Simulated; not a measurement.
# InH− (doublet): correlated methods under varied settings at distance In1–H2 = 2.036 Å

Aim: run InH− (doublet) at one geometry under a spread of methods and options, and see what each costs and gives.

The runs use an electronic-structure code, Gaussian basis; the settings change from run to run.

18 further runs of the same task are left out: 1 for a known fault of the program, 12 that didn't finish, 5 set aside as unsound or not needed.

## 1. The geometry

The geometry derives from a PBE0/def2-TZVPD stationary point (not a proven minimum). One bond is set to the value named and the two fragments are kept rigid. No spin-orbit coupling is included. Elements past krypton take def2 core potentials.

2 atoms, charge -1, spin multiplicity 2.

Atoms are counted from 1 here; the program's logs count them from 0.

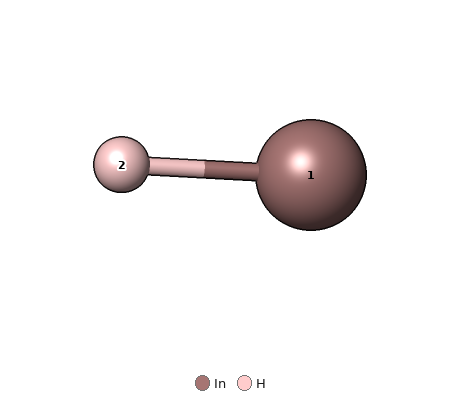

The geometry (indium brown, hydrogen pink); atoms are numbered from 1 in the order of the file.

As a file:

| atom | x (Å) | y (Å) | z (Å) |
| --- | --- | --- | --- |
| In1 | 0.00000 | 0.00000 | 0.00000 |
| H2 | 0.00000 | 0.00000 | 2.03600 |

## 2. CCSD on UHF/def2-mTZVP

File in.yaml:

```yaml
crystal:
  periodic: [false, false, false]
  atoms:
    - {symbol: In, position_ang: [0.000000, 0.000000, 0.000000]}
    - {symbol: H, position_ang: [0.000000, 0.000000, 2.036000]}
basis:
  gaussian: {orbitals: def2-mTZVP}
total_charge: -1
magnetization: {spin_polarized: true, initial_magnetization: 1}
correlation: {method: ccsd, electrons: outside_noble_gas}
output: {forces: true}
```

Run with:

```sh
$ dft run in.yaml --threads 1 --pin off --events-out ev --progress --plain --max-ram 2393MiB
```

What it wrote, cut to the lines that bear on the results:

```text
Functional definition: HF
  name "HF"
  cite "Fock, Z. Phys. 61, 126 (1930) doi:10.1007/BF01340294"
  parent pbe
[...]
472 factors; integrals over basis functions are off by at most 1.5e-4 eV
[...]
mean field -5163.78132525 eV, -189.7654635664 hartree, gradient 2.4e-6 eV, S^2 0.764184; 8 other end points of the search recorded, 0 dependent functions left out
determinant -5163.78132525 eV, -189.7654635664 hartree, with singles and doubles -5165.60162465 eV, -189.8323583352 hartree
determinant -5162.12465946 eV, -189.7045822213 hartree, with singles and doubles -5163.68291741 eV, -189.7618471448 hartree
determinant -5162.05957986 eV, -189.7021905903 hartree, with singles and doubles -5163.72358462 eV, -189.7633416371 hartree
determinant -5161.41705007 eV, -189.6785780559 hartree, with singles and doubles -5163.18241451 eV, -189.7434540025 hartree
determinant -5161.30109590 eV, -189.6743168187 hartree, with singles and doubles -5163.15015105 eV, -189.7422683422 hartree
9 core orbitals not correlated: weight in the atoms' cores, before any rotation towards them, 0.999 or more for the frozen orbitals, at most 0.001 for the correlated occupied ones
reference -5163.78132525 eV, -189.7654635664 hartree; 3, 2 occupied and 27, 28 virtual orbitals, 472 factors
second order -1.28275375 eV of doubles, -0.00000000 eV of singles
cycle   1  -1.80047539 eV  change   -6.2e-2 eV  update   1.5e-2
[...]
cycle  12  -1.80648701 eV  change   -2.2e-8 eV  update   1.0e-7
[...]
Total energy: -5165.58781227 eV, -189.8318507396 hartree
Atom 0 at     0.000000     0.000000     0.000000 Å, force    -0.000000     0.000000     0.449045 eV/Å
Atom 1 at     0.000000     0.000000     2.036000 Å, force    -0.000000     0.000000    -0.449045 eV/Å
Dipole moment:     0.000000    -0.000000    -0.273812 e Å
```

Run time: 2 s. Hardware: 1 thread of Arm Neoverse V2, shared host.

From the report: ⟨S²⟩ of the determinant 0.764 (pure doublet: 0.75); correlation -1.8065 eV; T1 0.022; largest double amplitude 0.08.

## 3. NEVPT2(3,4)/def2-SVPD

File in.yaml:

```yaml
crystal:
  periodic: [false, false, false]
  atoms:
    - {symbol: In, position_ang: [0.000000, 0.000000, 0.000000]}
    - {symbol: H, position_ang: [0.000000, 0.000000, 2.036000]}
basis:
  gaussian: {orbitals: def2-SVPD}
total_charge: -1
magnetization: {spin_polarized: false, initial_magnetization: 1}
correlation: {method: sc_nevpt2, electrons: outside_noble_gas, active_space: {window: {electrons: 3, orbitals: 4}}}
output: {forces: true}
```

The command is unchanged.

What it wrote, cut to the lines that bear on the results:

```text
Functional definition: HF
  name "HF"
  cite "Fock, Z. Phys. 61, 126 (1930) doi:10.1007/BF01340294"
  parent pbe
[...]
505 factors; integrals over basis functions are off by at most 3.0e-4 eV
[...]
mean field -5163.54989491 eV, -189.7569586581 hartree, gradient 1.8e-6 eV, S^2 0.750000; 6 other end points of the search recorded, 0 dependent functions left out
reference -5163.54989491 eV, -189.7569586581 hartree; 12, 11 occupied and 28, 29 virtual orbitals, 505 factors
state -5164.14680461 eV, -189.7788946852 hartree
state -5164.14680461 eV, -189.7788946852 hartree; corrected -5165.22153876 eV, -189.8183904364 hartree
state -5164.06962287 eV, -189.7760583082 hartree
state -5164.06962287 eV, -189.7760583082 hartree; corrected -5165.22965665 eV, -189.8186887635 hartree
state -5164.06962287 eV, -189.7760583082 hartree; corrected -5165.22965665 eV, -189.8186887635 hartree
the orbitals are reached from a further start. From the first start the search ends at -5164.14676159 eV, -189.7788931040 hartree
[...]
WARN: the results are in doubt because another end's mean lies 0.077 eV lower, and its corrected mean 0.008 eV higher
Total energy: -5165.22965665 eV, -189.8186887635 hartree
Atom 0 at     0.000000     0.000000     0.000000 Å, force     0.000000    -0.000000     0.596155 eV/Å
Atom 1 at     0.000000     0.000000     2.036000 Å, force    -0.000000     0.000000    -0.596155 eV/Å
Dipole moment:     0.000000     0.000000    -0.369565 e Å
In doubt: another end's mean lies 0.077 eV lower, and its corrected mean 0.008 eV higher
```

Run time: 2.7 s. Hardware: 1 thread of Arm Neoverse V2, shared host.

From the report: 6 determinants; active occupations 1.93, 1.00, 0.05, 0.02. Mind the lines of doubt at the end of the log.

## 4. NEVPT4(SD)(3,2)/def2-SVPD

File in.yaml:

```yaml
crystal:
  periodic: [false, false, false]
  atoms:
    - {symbol: In, position_ang: [0.000000, 0.000000, 0.000000]}
    - {symbol: H, position_ang: [0.000000, 0.000000, 2.036000]}
basis:
  gaussian: {orbitals: def2-SVPD}
total_charge: -1
magnetization: {spin_polarized: false, initial_magnetization: 1}
correlation: {method: fic_nevpt4_sd, electrons: outside_noble_gas, active_space: {window: {electrons: 3, orbitals: 2}, states: [{multiplicity: 2, weights: [1, 1]}]}}
scf: {lower_state_search: off}
```

Launched as before.

What it wrote, cut to the lines that bear on the results:

```text
Functional definition: HF
  name "HF"
  cite "Fock, Z. Phys. 61, 126 (1930) doi:10.1007/BF01340294"
  parent pbe
[...]
850 factors; integrals over basis functions are off by at most 1.2e-7 eV
[...]
mean field -5163.54991043 eV, -189.7569592284 hartree, gradient 2.1e-6 eV, S^2 0.750000; 0 other end points of the search recorded, 0 dependent functions left out
reference -5163.54991043 eV, -189.7569592284 hartree; 12, 11 occupied and 28, 29 virtual orbitals, 850 factors
state -5163.52254441 eV, -189.7559535458 hartree
state -5160.47993275 eV, -189.6441396295 hartree
state -5163.52254441 eV, -189.7559535458 hartree; corrected -5165.64204018 eV, -189.8338435788 hartree
state -5160.47993275 eV, -189.6441396295 hartree; corrected -5162.92999105 eV, -189.7341776116 hartree
Total energy: -5164.28601562 eV, -189.7840105952 hartree
Checks for a lower state left out: stability, starts, cluster_reference, orbital_swaps, neighbouring_geometries, increment
```

Run time: 0.96 s. Hardware: 1 thread of Arm Neoverse V2, shared host.

From the report: 1 determinant; active occupations (of the averaged states) 1.50, 1.50.

## 5. MRCISD+Q(5,6)/def2-SVPD

File in.yaml:

```yaml
crystal:
  periodic: [false, false, false]
  atoms:
    - {symbol: In, position_ang: [0.000000, 0.000000, 0.000000]}
    - {symbol: H, position_ang: [0.000000, 0.000000, 2.036000]}
basis:
  gaussian: {orbitals: def2-SVPD}
total_charge: -1
magnetization: {spin_polarized: false, initial_magnetization: 1}
correlation: {method: fic_mrcisd_q, electrons: outside_noble_gas, active_space: {window: {electrons: 5, orbitals: 6}}}
scf: {lower_state_search: full}
```

Launched as before.

What it wrote, cut to the lines that bear on the results:

```text
Functional definition: HF
  name "HF"
  cite "Fock, Z. Phys. 61, 126 (1930) doi:10.1007/BF01340294"
  parent pbe
[...]
505 factors; integrals over basis functions are off by at most 3.0e-4 eV
[...]
mean field -5163.54989491 eV, -189.7569586581 hartree, gradient 1.8e-6 eV, S^2 0.750000; 10 other end points of the search recorded, 0 dependent functions left out
reference -5163.54989491 eV, -189.7569586581 hartree; 12, 11 occupied and 28, 29 virtual orbitals, 505 factors
state -5164.53845694 eV, -189.7932876428 hartree
contracted CI cycle   1: correlation 0.00000000 eV, 0.0000000000 hartree, residual 6.37e0 eV
contracted CI cycle   2: correlation -1.07992015 eV, -0.0396863334 hartree, residual 1.54e0 eV
contracted CI cycle   3: correlation -1.14878502 eV, -0.0422170706 hartree, residual 4.66e-1 eV
contracted CI cycle   4: correlation -1.15413333 eV, -0.0424136175 hartree, residual 1.59e-1 eV
contracted CI cycle   5: correlation -1.15477059 eV, -0.0424370366 hartree, residual 5.20e-2 eV
contracted CI cycle   6: correlation -1.15484054 eV, -0.0424396072 hartree, residual 1.59e-2 eV
contracted CI cycle   7: correlation -1.15484785 eV, -0.0424398757 hartree, residual 5.65e-3 eV
contracted CI cycle   8: correlation -1.15484871 eV, -0.0424399072 hartree, residual 2.06e-3 eV
contracted CI cycle   9: correlation -1.15484882 eV, -0.0424399113 hartree, residual 6.81e-4 eV
state -5164.53845694 eV, -189.7932876428 hartree; corrected -5165.74909936 eV, -189.8377779308 hartree
Total energy: -5165.74909936 eV, -189.8377779308 hartree
```

Run time: 1.8 s. Hardware: 1 thread of Arm Neoverse V2, shared host.

From the report: 74 determinants; active occupations 1.97, 1.92, 1.00, 0.05, 0.05, 0.01.

## 6. CCSD(T)/def2-SVPD

File in.yaml:

```yaml
crystal:
  periodic: [false, false, false]
  atoms:
    - {symbol: In, position_ang: [0.000000, 0.000000, 0.000000]}
    - {symbol: H, position_ang: [0.000000, 0.000000, 2.036000]}
basis:
  gaussian: {orbitals: def2-SVPD}
total_charge: -1
magnetization: {spin_polarized: false, initial_magnetization: 1}
hamiltonian: {xc: {name: r2SCAN}}
correlation: {method: ccsd_t, electrons: all}
```

The command is unchanged.

What it wrote, cut to the lines that bear on the results:

```text
Functional definition: r2SCAN
  name "r2SCAN"
  cite "Furness, Kaplan, Ning, Perdew & Sun, J. Phys. Chem. Lett. 11, 8208 (2020) doi:10.1021/acs.jpclett.0c02405"
  cite "Furness, Kaplan, Ning, Perdew & Sun, J. Phys. Chem. Lett. 11, 9248 (2020) doi:10.1021/acs.jpclett.0c03077"
  parent r2scan
[...]
505 factors; integrals over basis functions are off by at most 3.0e-4 eV
[...]
mean field -5191.30815934 eV, -190.7770560608 hartree, gradient 6.4e-6 eV, S^2 0.750000; 5 other end points of the search recorded, 0 dependent functions left out
[...]
reference -5163.22204322 eV, -189.7449103309 hartree; 12, 11 occupied and 28, 29 virtual orbitals, 505 factors
second order -2.98731340 eV of doubles, -0.29056405 eV of singles
cycle   1  -3.47493455 eV  change   -2.0e-1 eV  update   7.0e-2
[...]
cycle   9  -3.66879541 eV  change    7.1e-6 eV  update   2.0e-5
perturbative correction -0.12788132 eV, -0.0046995518 hartree
Total energy: -5167.01871995 eV, -189.8844356271 hartree
```

Run time: 5.5 s. Hardware: 1 thread of Arm Neoverse V2, shared host.

From the report: correlation -3.7967 eV; T1 0.018; largest double amplitude 0.06. The orbitals are Kohn-Sham ones, so correlation energy and T1 don't compare with those on Hartree-Fock orbitals.

## 7. CASCI(1,5)/def2-SVPD

Changes to in.yaml since step 6:

```diff
@@ -9,3 +9,3 @@
 magnetization: {spin_polarized: false, initial_magnetization: 1}
-hamiltonian: {xc: {name: r2SCAN}}
-correlation: {method: ccsd_t, electrons: all}
+correlation: {active_space: {window: {electrons: 1, orbitals: 5}, fixed_orbitals: true}}
+output: {forces: true}
```

Same command.

What it wrote, cut to the lines that bear on the results:

```text
Functional definition: HF
  name "HF"
  cite "Fock, Z. Phys. 61, 126 (1930) doi:10.1007/BF01340294"
  parent pbe
[...]
505 factors; integrals over basis functions are off by at most 3.0e-4 eV
[...]
mean field -5163.54989491 eV, -189.7569586581 hartree, gradient 1.8e-6 eV, S^2 0.750000; 6 other end points of the search recorded, 0 dependent functions left out
reference -5163.54989491 eV, -189.7569586581 hartree; 12, 11 occupied and 28, 29 virtual orbitals, 505 factors
state -5163.54989491 eV, -189.7569586581 hartree
[...]
Total energy: -5163.54989491 eV, -189.7569586581 hartree
Atom 0 at     0.000000     0.000000     0.000000 Å, force     0.000000    -0.000000     0.603016 eV/Å
Atom 1 at     0.000000     0.000000     2.036000 Å, force     0.000000     0.000000    -0.603016 eV/Å
Dipole moment:     0.000000     0.000000    -0.307492 e Å
```

Wall time 0.63 s (1 thread of Arm Neoverse V2, shared host).

From the report: 1 determinant; active occupations 1.00, 0.00, 0.00, 0.00, 0.00. With so small a space the active step adds no correlation: the energy is the mean field's.

## 8. CCSD on ROHF/def2-SVPD

Changes to in.yaml since step 7:

```diff
@@ -9,3 +9,3 @@
 magnetization: {spin_polarized: false, initial_magnetization: 1}
-correlation: {active_space: {window: {electrons: 1, orbitals: 5}, fixed_orbitals: true}}
-output: {forces: true}
+correlation: {method: ccsd, electrons: valence}
+accuracy: high
```

The command is unchanged.

What it wrote, cut to the lines that bear on the results:

```text
Functional definition: HF
  name "HF"
  cite "Fock, Z. Phys. 61, 126 (1930) doi:10.1007/BF01340294"
  parent pbe
[...]
910 factors; integrals over basis functions are off by at most 2.1e-9 eV
[...]
mean field -5163.54991046 eV, -189.7569592294 hartree, gradient 9.0e-8 eV, S^2 0.750000; 10 other end points of the search recorded, 0 dependent functions left out
[...]
determinant -5163.54991046 eV, -189.7569592294 hartree, with singles and doubles -5166.47781355 eV, -189.8645576836 hartree
determinant -5162.32456480 eV, -189.7119286072 hartree, with singles and doubles -5165.18488016 eV, -189.8170432579 hartree
determinant -5161.23600996 eV, -189.6719249547 hartree, with singles and doubles -5164.15606000 eV, -189.7792348145 hartree
determinant -5160.58675785 eV, -189.6480653795 hartree, with singles and doubles -5163.73676946 eV, -189.7638261711 hartree
determinant -5160.58498417 eV, -189.6480001982 hartree, with singles and doubles -5163.53179163 eV, -189.7562933750 hartree
4 core orbitals not correlated: weight in the atoms' cores, before any rotation towards them, 1.000 or more for the frozen orbitals, at most 0.000 for the correlated occupied ones
reference -5163.54991046 eV, -189.7569592294 hartree; 8, 7 occupied and 28, 29 virtual orbitals, 910 factors
second order -2.31152440 eV of doubles, -0.04518820 eV of singles
cycle   1  -2.92777756 eV  change    1.3e-4 eV  update   3.3e-4
[...]
cycle  17  -2.92773369 eV  change   4.5e-10 eV  update  9.0e-10
Total energy: -5166.47764415 eV, -189.8645514580 hartree
```

Wall time 4.6 s (1 thread of Arm Neoverse V2, shared host).

From the report: correlation -2.9277 eV; T1 0.015; largest double amplitude 0.07.

## 9. CCSD(T) on UHF/def2-SVPD

Changes to in.yaml since step 8:

```diff
@@ -8,4 +8,3 @@
 total_charge: -1
-magnetization: {spin_polarized: false, initial_magnetization: 1}
-correlation: {method: ccsd, electrons: valence}
-accuracy: high
+magnetization: {spin_polarized: true, initial_magnetization: 1}
+correlation: {method: ccsd_t, electrons: all}
```

Same command.

What it wrote, cut to the lines that bear on the results:

```text
Functional definition: HF
  name "HF"
  cite "Fock, Z. Phys. 61, 126 (1930) doi:10.1007/BF01340294"
  parent pbe
[...]
505 factors; integrals over basis functions are off by at most 3.0e-4 eV
[...]
mean field -5163.63358215 eV, -189.7600341075 hartree, gradient 5.7e-6 eV, S^2 0.770482; 12 other end points of the search recorded, 0 dependent functions left out
determinant -5163.63358215 eV, -189.7600341075 hartree, with singles and doubles -5166.90710499 eV, -189.8803338531 hartree
determinant -5162.32944229 eV, -189.7121078515 hartree, with singles and doubles -5165.61304328 eV, -189.8327779623 hartree
determinant -5161.88722287 eV, -189.6958565876 hartree, with singles and doubles -5164.78745833 eV, -189.8024382749 hartree
determinant -5161.82094826 eV, -189.6934210408 hartree, with singles and doubles -5164.85068307 eV, -189.8047617413 hartree
determinant -5161.26661407 eV, -189.6730496349 hartree, with singles and doubles -5164.58351586 eV, -189.7949435274 hartree
determinant -5160.95214536 eV, -189.6614931228 hartree, with singles and doubles -5164.17516334 eV, -189.7799368490 hartree
determinant -5160.58856045 eV, -189.6481316238 hartree, with singles and doubles -5163.90938063 eV, -189.7701695147 hartree
reference -5163.63358215 eV, -189.7600341075 hartree; 12, 11 occupied and 28, 29 virtual orbitals, 505 factors
second order -2.70985300 eV of doubles, -0.00000000 eV of singles
cycle   1  -3.27333034 eV  change    1.9e-4 eV  update   3.2e-4
[...]
cycle   5  -3.27323343 eV  change   -2.0e-5 eV  update   6.8e-6
perturbative correction -0.10889648 eV, -0.0040018719 hartree
Total energy: -5167.01571207 eV, -189.8843250894 hartree
```

It took 6 s on 1 thread of Arm Neoverse V2, shared host.

From the report: ⟨S²⟩ of the determinant 0.770 (pure doublet: 0.75); correlation -3.3821 eV; T1 0.011; largest double amplitude 0.06.

## 10. CISDT/def2-SVPD

File in.yaml:

```yaml
crystal:
  periodic: [false, false, false]
  atoms:
    - {symbol: In, position_ang: [0.000000, 0.000000, 0.000000]}
    - {symbol: H, position_ang: [0.000000, 0.000000, 2.036000]}
basis:
  gaussian: {orbitals: def2-SVPD}
total_charge: -1
magnetization: {spin_polarized: false, initial_magnetization: 1}
correlation: {active_space: {ras: {orbitals: [2, 1, 28], electrons: 5, max_holes: 3, max_particles: 3}, fixed_orbitals: true}}
output: {forces: true}
```

Launched as before.

What it wrote, cut to the lines that bear on the results:

```text
Functional definition: HF
  name "HF"
  cite "Fock, Z. Phys. 61, 126 (1930) doi:10.1007/BF01340294"
  parent pbe
[...]
505 factors; integrals over basis functions are off by at most 3.0e-4 eV
[...]
mean field -5163.54989491 eV, -189.7569586581 hartree, gradient 1.8e-6 eV, S^2 0.750000; 6 other end points of the search recorded, 0 dependent functions left out
reference -5163.54989491 eV, -189.7569586581 hartree; 12, 11 occupied and 28, 29 virtual orbitals, 505 factors
state -5165.67728685 eV, -189.8351388701 hartree
[...]
Total energy: -5165.67728685 eV, -189.8351388701 hartree
Atom 0 at     0.000000     0.000000     0.000000 Å, force    -0.000000    -0.000000     0.449691 eV/Å
Atom 1 at     0.000000     0.000000     2.036000 Å, force     0.000000     0.000000    -0.449691 eV/Å
Dipole moment:     0.000000     0.000000    -0.341040 e Å
```

It took 2.1 s on 1 thread of Arm Neoverse V2, shared host.

From the report: 35,967 determinants.

## 11. The runs in one table

Where basis and cores are those of an earlier FCI/def2-SVPD run (-5165.7425 eV), and the state is the same kind, the miss against it is given. † marks a result that the program doubts.

| level | correlated | functions | energy (eV) | from FCI (meV) | time |
| --- | --- | --- | --- | --- | --- |
| CCSD on UHF/def2-mTZVP | outside noble gas | 39 | -5165.5878 |  | 2 s |
| NEVPT2(3,4)/def2-SVPD † | outside noble gas | 40 | -5165.2297 | 512.8 | 2.7 s |
| NEVPT4(SD)(3,2)/def2-SVPD (mean of several states) | outside noble gas | 40 | -5164.2860 |  | 0.96 s |
| MRCISD+Q(5,6)/def2-SVPD | outside noble gas | 40 | -5165.7491 | -6.6 | 1.8 s |
| CCSD(T)/def2-SVPD (on r2SCAN orbitals) | all | 40 | -5167.0187 |  | 5.5 s |
| CASCI(1,5)/def2-SVPD |  | 40 | -5163.5499 | 2192.6 | 0.63 s |
| CCSD on ROHF/def2-SVPD | valence | 40 | -5166.4776 |  | 4.6 s |
| CCSD(T) on UHF/def2-SVPD | all | 40 | -5167.0157 |  | 6 s |
| CISDT/def2-SVPD | outside noble gas | 40 | -5165.6773 | 65.2 | 2.1 s |

## 12. Summary of results

```
quantity                          value
    runs                              9
quickest   CASCI(1,5)/def2-SVPD, 0.63 s
 slowest  CCSD(T) on UHF/def2-SVPD, 6 s
```

In words: Total energies in different bases, with other cores or another treatment of relativity can't be set against each other. CCSD(T) on UHF/def2-SVPD took 10 times as long as CASCI(1,5)/def2-SVPD; the jobs differ in more than the method. Among the correlated runs with a miss given, it spans -7 to +513 meV. Hartree-Fock, CASSCF and CASCI lack dynamic correlation by design.
